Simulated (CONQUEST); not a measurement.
**Molecular dynamics of ZnSe (part 1 of 4)**

ZnSe (4 atoms in the cell), computed with Kohn-Sham DFT of a periodic cell, PBEsol, PseudoDojo NC PBEsol, no spin polarisation (CONQUEST 1.3).

The structure derives from an entry of the Crystallography Open Database.

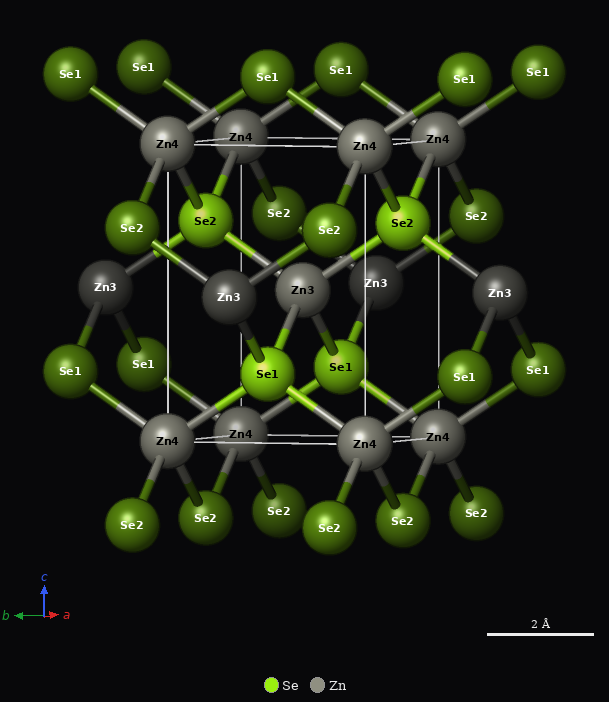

Fig. 1: The input geometry (ball-and-stick view of the cell of the calculation, seen at an oblique angle; neighbours outside the cell are drawn fainter; atoms are numbered from 1 in the order of the input). Near neighbours in the crystal (not all of them lie inside the picture): Se has 4 Zn at 2.39 to 2.59 Å; Zn has 4 Se at 2.39 to 2.59 Å.

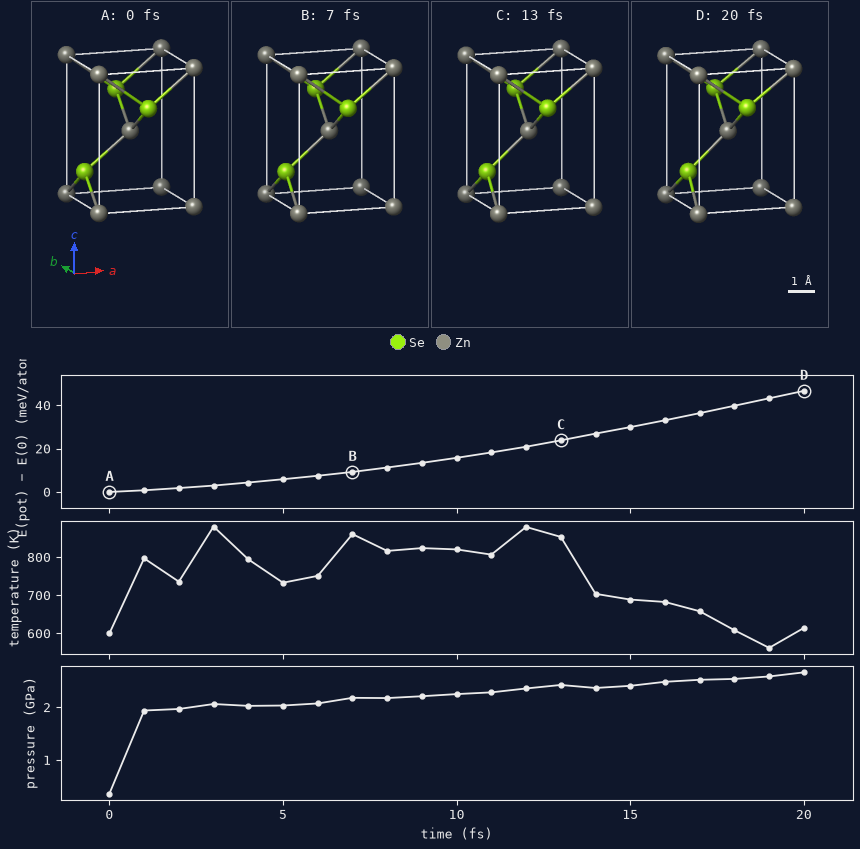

Fig. 2: Frames of the molecular dynamics (ball-and-stick, simulation cell, seen slightly off an axis) above the curves, on which the letters mark them. The trajectory kept here has 21 frames over 20 fs. The temperature starts at 600 K, ranges from 562 to 880 K and averages 716 K over the second half. The potential energy ends 46.7 meV/atom above its first value. The conserved quantity stays within 5.1 meV/atom. With the common drift removed, the root-mean-square displacement is 0.10 Å.

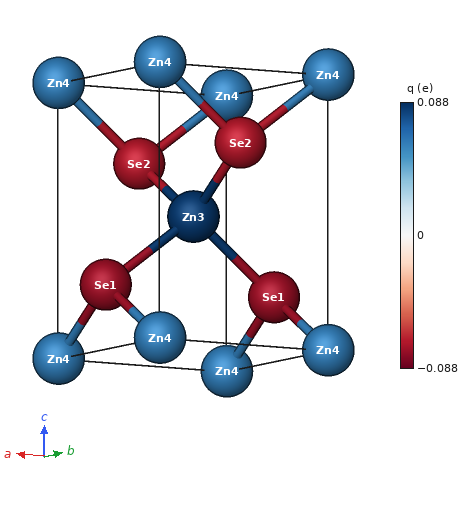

Fig. 3: Mulliken charges, as the colour of each atom (ball-and-stick view of the cell of the calculation, seen at an oblique angle; atoms are numbered from 1 in the order of the input). By element: Se −0.07 and Zn +0.06 to +0.08 e.

The input that produced these results follows, with the program's output.

**Input**
```
IO.Title ZnSe
IO.Coordinates coords.dat
IO.FractionalAtomicCoords F
IO.Iprint 2
IO.Iprint_init 1
General.NumberOfSpecies 2
General.PseudopotentialType hamann
AtomMove.TypeOfRun md
Grid.GridCutoff 120
DM.SolutionMethod diagon
Diag.MPMesh T
Diag.GammaCentred T
Diag.MPMeshX 5
Diag.MPMeshY 5
Diag.MPMeshZ 4
Diag.kT 0.00183747
minE.SCTolerance 1e-5
SC.MaxIters 100
IO.AtomChargeOutput T
SC.LinearMixingFactor 0.2
AtomMove.NumSteps 20
AtomMove.WriteExtXYZ T
AtomMove.OutputFreq 1
AtomMove.WriteXSF F
AtomMove.IonTemperature 600
AtomMove.Timestep 1
MD.Ensemble nvt
General.RNGSeed 240
MD.Thermostat svr
MD.tauT 50
%block ChemicalSpeciesLabel
1 78.960 Se
2 65.390 Zn
%endblock
```

Command:
```bash
Conquest
```

**The program's output**
```
Simulation cell dimensions:     7.5733 a0 x     7.5733 a0 x    10.7102 a0

      Atomic coordinates (a0)
         Atom         X         Y         Z  Species
            1    0.1285    3.7893    2.4786        1
            2    3.9151    0.0027    7.8337        1
            3    3.7556    3.7917    5.3806        2
            4    7.5422    0.0051    0.0255        2

         Monkhorst-Pack mesh:   5 x   5 x   4 gamma-centred
        This calculation includes non-local pseudopotentials,
         with a maximum core radius of      6.36632333

    Job title: ZnSe
    Job to be run: NVT MD run for    20 steps
      Initial ion temperature:   600.000K

    Ground state search:
      Support functions represented with PAO basis
      1:1 PAO to SF mapping
      Non-spin-polarised electrons
      Solving for the K matrix using diagonalisation
      Using Fermi-Dirac smearing

    Integration grid size:     40 x   40 x   60

    Integration grid spacing:  0.189 a0 x 0.189 a0 x 0.179 a0

    Number of species:  2
    --------------------------------------------------------
    |   #  mass (au)  Charge (e)  SF Rad (a0)  NSF  Label  |
    --------------------------------------------------------
    |   1     78.960      16.000        6.627   18  Se     |
    |   2     65.390      20.000        6.627   19  Zn     |
    --------------------------------------------------------
          SCF tolerance:                 0.00001000
          SCF iterations:               100

    LibXC version:  6. 2. 2
    Using the GGA functional Perdew, Burke & Ernzerhof SOL
    Using the GGA functional Perdew, Burke & Ernzerhof SOL

           radial cut-off to be used is taken to be max PAO cut-off radius for this species:    6.366323

           greatest ang. mom. for making density from PAOs:  2

           radial cut-off to be used is taken to be max PAO cut-off radius for this species:    6.252882

           greatest ang. mom. for making density from PAOs:  2
    Minimum blocs/proc is     1500. Maximum blocs/proc is     1500
    set_atom_dens: In set_atomic_density, electrons :      72.000000000000
 matrix_size & matrix_size_padH =           74          74

    Screened ion int: energy:    -545.042803657278 Ha

    md_run: starting MD run with     20 steps
    init_md: MD ensemble is nvt
    init_vel: initial kinetic energy is     600.000 K
    init_thermo: starting
    init_thermo: Thermostat type: svr
    init_thermo: Extended system: F
    init_thermo:Target temperature        T_ext =     600.00
    init_thermo:Coupling time period      tau_T =      50.00
    init_baro:Barostat type:   none
    init_baro:Extended system: F
      PulayMixSC: Starting Pulay mixing, A_up =  0.200 A_dn =  0.200
      PulayMixSC: Spin non-polarised calculation.
          Harris-Foulkes Energy            :      -660.116331566001463 Ha
      PulayMixSC: Pulay iteration     1 residual:              0.14073E-02
          Harris-Foulkes Energy            :      -660.097128836521733 Ha
      PulayMixSC: Pulay iteration     2 residual:              0.88225E-03
          Harris-Foulkes Energy            :      -660.088213880623357 Ha
      PulayMixSC: Pulay iteration     3 residual:              0.41536E-03
          Harris-Foulkes Energy            :      -660.087800997034378 Ha
      PulayMixSC: Pulay iteration     4 residual:              0.10184E-03
          Harris-Foulkes Energy            :      -660.087735759090265 Ha
      PulayMixSC: Pulay iteration     5 residual:              0.42422E-04
          Harris-Foulkes Energy            :      -660.087722268855600 Ha
      PulayMixSC: Pulay iteration     6 residual:              0.14458E-04
          Harris-Foulkes Energy            :      -660.087721333293985 Ha
      PulayMixSC: Pulay iteration     7 residual:              0.10448E-04
          Harris-Foulkes Energy            :      -660.087720502797310 Ha
      PulayMixSC: Pulay iteration     8 residual:              0.11179E-05
      PulayMixSC: Reached SCF tolerance of  0.11179E-05 after      8 iterations
      | Number of electrons      =        72.000049
      |* Harris-Foulkes energy   =      -660.087720502797310 Ha
      |* DFT total energy        =      -660.087720482342775 Ha

      force: Maximum force :        0.01318070(Ha/a0) on atom         3 in z direction
      force: Force Residual:        0.01459258 Ha/a0
      force: Total stress:          0.98665157    -4.27620917    -1.22501910 GPa
      force: Average pressure:      1.50485890 GPa

      get_E_and_F: Change in energy during last step of electronic optimisation:  0.83050E-06

    MD step:      0 KE:         0.01140035 Ha IntEnergy:        -660.08772050 Ha TotalEnergy:        -660.07632015 Ha
    Ionic temperature       :    600.00000000 K
    write_md_data: starting

    md_run: iteration     1
    integrate_pt: first call
    update_pos_and_box: starting

    Screened ion int: energy:    -545.042102884397 Ha

      PulayMixSC: Starting Pulay mixing, A_up =  0.200 A_dn =  0.200
      PulayMixSC: Spin non-polarised calculation.
          Harris-Foulkes Energy            :      -660.087607066046189 Ha
      PulayMixSC: Pulay iteration     1 residual:              0.97173E-05
      PulayMixSC: reached SCF residual of  0.97173E-05 after      1 iterations
      | Number of electrons      =        72.000000
      |* Harris-Foulkes energy   =      -660.087607066046189 Ha
      |* DFT total energy        =      -660.087605129018357 Ha

      force: Maximum force :        0.01335127(Ha/a0) on atom         2 in z direction
      force: Force Residual:        0.01459943 Ha/a0
      force: Total stress:          1.01753240    -4.20223161    -1.18245115 GPa
      force: Average pressure:      1.45571678 GPa

      get_E_and_F: Change in energy during last step of electronic optimisation: -0.66009E+03
    integrate_pt: second call

    MD step:      1 KE:         0.01131774 Ha IntEnergy:        -660.08760707 Ha TotalEnergy:        -660.07628933 Ha
    Ionic temperature       :    595.65192692 K
    Maximum force:               0.01335127 Ha/a0
    Force Residual:              0.01459943 Ha/a0
    Energy change:               0.00011344 Ha
    Conserved quantity H'   :   -660.07628933 Ha
    Components of conserved quantity
    Kinetic energy          :      0.01131774 Ha
    Potential energy        :   -660.08760707 Ha
    SVR energy              :     -0.00382413 Ha

      Simulation cell dimensions:     7.5733 a0 x     7.5733 a0 x    10.7102 a0

      Atomic coordinates (a0)
         Atom         X         Y         Z  Species
            1    0.1414    3.7896    2.4767        1
            2    3.9109    0.0001    7.8364        1
            3    3.7475    3.7944    5.3810        2
            4    7.5399    0.0053    0.0239        2
    get_T_and_KE: KE:     0.015142 Ha
    get_T_and_KE: T:    796.912560 K
    get_P_and_stress:  P:     1.939198 GPa
    get_P_and_stress: PV:     0.000000 Ha
    write_md_data: starting

    md_run: iteration     2
    integrate_pt: first call
    update_pos_and_box: starting

    Screened ion int: energy:    -545.041174231179 Ha

      PulayMixSC: Starting Pulay mixing, A_up =  0.200 A_dn =  0.200
      PulayMixSC: Spin non-polarised calculation.
          Harris-Foulkes Energy            :      -660.087454674259334 Ha
      PulayMixSC: Pulay iteration     1 residual:              0.87859E-05
      PulayMixSC: reached SCF residual of  0.87859E-05 after      1 iterations
      | Number of electrons      =        72.000000
      |* Harris-Foulkes energy   =      -660.087454674259334 Ha
      |* DFT total energy        =      -660.087453942873822 Ha

      force: Maximum force :        0.01328845(Ha/a0) on atom         1 in z direction
      force: Force Residual:        0.01466626 Ha/a0
      force: Total stress:          0.92207526    -4.21991182    -1.26745329 GPa
      force: Average pressure:      1.52176329 GPa

      get_E_and_F: Change in energy during last step of electronic optimisation: -0.66009E+03
    integrate_pt: second call

    MD step:      2 KE:         0.01504153 Ha IntEnergy:        -660.08745467 Ha TotalEnergy:        -660.07241314 Ha
    Ionic temperature       :    791.63503211 K
    Maximum force:               0.01328845 Ha/a0
    Force Residual:              0.01466626 Ha/a0
    Energy change:               0.00015239 Ha
    Conserved quantity H'   :   -660.07623728 Ha
    Components of conserved quantity
    Kinetic energy          :      0.01504153 Ha
    Potential energy        :   -660.08745467 Ha
    SVR energy              :     -0.00276491 Ha

      Simulation cell dimensions:     7.5733 a0 x     7.5733 a0 x    10.7102 a0

      Atomic coordinates (a0)
         Atom         X         Y         Z  Species
            1    0.1563    3.7899    2.4747        1
            2    3.9059    7.5702    7.8398        1
            3    3.7382    3.7975    5.3813        2
            4    7.5373    0.0055    0.0219        2
    get_T_and_KE: KE:     0.013982 Ha
    get_T_and_KE: T:    735.882866 K
    get_P_and_stress:  P:     1.968219 GPa
    get_P_and_stress: PV:     0.000000 Ha
    write_md_data: starting

    md_run: iteration     3
    integrate_pt: first call
    update_pos_and_box: starting

    Screened ion int: energy:    -545.040153081203 Ha

      PulayMixSC: Starting Pulay mixing, A_up =  0.200 A_dn =  0.200
      PulayMixSC: Spin non-polarised calculation.
          Harris-Foulkes Energy            :      -660.087288535942434 Ha
      PulayMixSC: Pulay iteration     1 residual:              0.10612E-04
          Harris-Foulkes Energy            :      -660.087287389331323 Ha
      PulayMixSC: Pulay iteration     2 residual:              0.72033E-05
      PulayMixSC: Reached SCF tolerance of  0.72033E-05 after      2 iterations
      | Number of electrons      =        72.000010
      |* Harris-Foulkes energy   =      -660.087287389331323 Ha
      |* DFT total energy        =      -660.087286354516209 Ha

      force: Maximum force :        0.01265206(Ha/a0) on atom         2 in z direction
      force: Force Residual:        0.01459283 Ha/a0
      force: Total stress:          0.86094511    -4.15090111    -1.29587362 GPa
      force: Average pressure:      1.52860987 GPa

      get_E_and_F: Change in energy during last step of electronic optimisation:  0.11466E-05
    integrate_pt: second call

    MD step:      3 KE:         0.01384910 Ha IntEnergy:        -660.08728739 Ha TotalEnergy:        -660.07343829 Ha
    Ionic temperature       :    728.87749647 K
    Maximum force:               0.01265206 Ha/a0
    Force Residual:              0.01459283 Ha/a0
    Energy change:               0.00016728 Ha
    Conserved quantity H'   :   -660.07620319 Ha
    Components of conserved quantity
    Kinetic energy          :      0.01384910 Ha
    Potential energy        :   -660.08728739 Ha
    SVR energy              :     -0.00564318 Ha

      Simulation cell dimensions:     7.5733 a0 x     7.5733 a0 x    10.7102 a0

      Atomic coordinates (a0)
         Atom         X         Y         Z  Species
            1    0.1705    3.7902    2.4730        1
            2    3.9009    7.5673    7.8432        1
            3    3.7294    3.8005    5.3814        2
            4    7.5349    0.0058    0.0198        2
    get_T_and_KE: KE:     0.016727 Ha
    get_T_and_KE: T:    880.355928 K
    get_P_and_stress:  P:     2.062716 GPa
    get_P_and_stress: PV:     0.000000 Ha
    write_md_data: starting

    md_run: iteration     4
    integrate_pt: first call
    update_pos_and_box: starting

    Screened ion int: energy:    -545.038885061447 Ha

      PulayMixSC: Starting Pulay mixing, A_up =  0.200 A_dn =  0.200
      PulayMixSC: Spin non-polarised calculation.
          Harris-Foulkes Energy            :      -660.087079208006571 Ha
      PulayMixSC: Pulay iteration     1 residual:              0.99229E-05
      PulayMixSC: reached SCF residual of  0.99229E-05 after      1 iterations
      | Number of electrons      =        72.000000
      |* Harris-Foulkes energy   =      -660.087079208006571 Ha
      |* DFT total energy        =      -660.087078005077274 Ha

      force: Maximum force :        0.01305338(Ha/a0) on atom         1 in z direction
      force: Force Residual:        0.01468557 Ha/a0
      force: Total stress:          0.80618967    -4.10849503    -1.33405086 GPa
      force: Average pressure:      1.54545207 GPa

      get_E_and_F: Change in energy during last step of electronic optimisation: -0.66009E+03
    integrate_pt: second call
```

Timing: the PBEsol dynamics run behind this took 6.4 min (wall time) on one thread of AMD EPYC 7R43 (Zen 3). The host was shared with other jobs, which can slow a run.
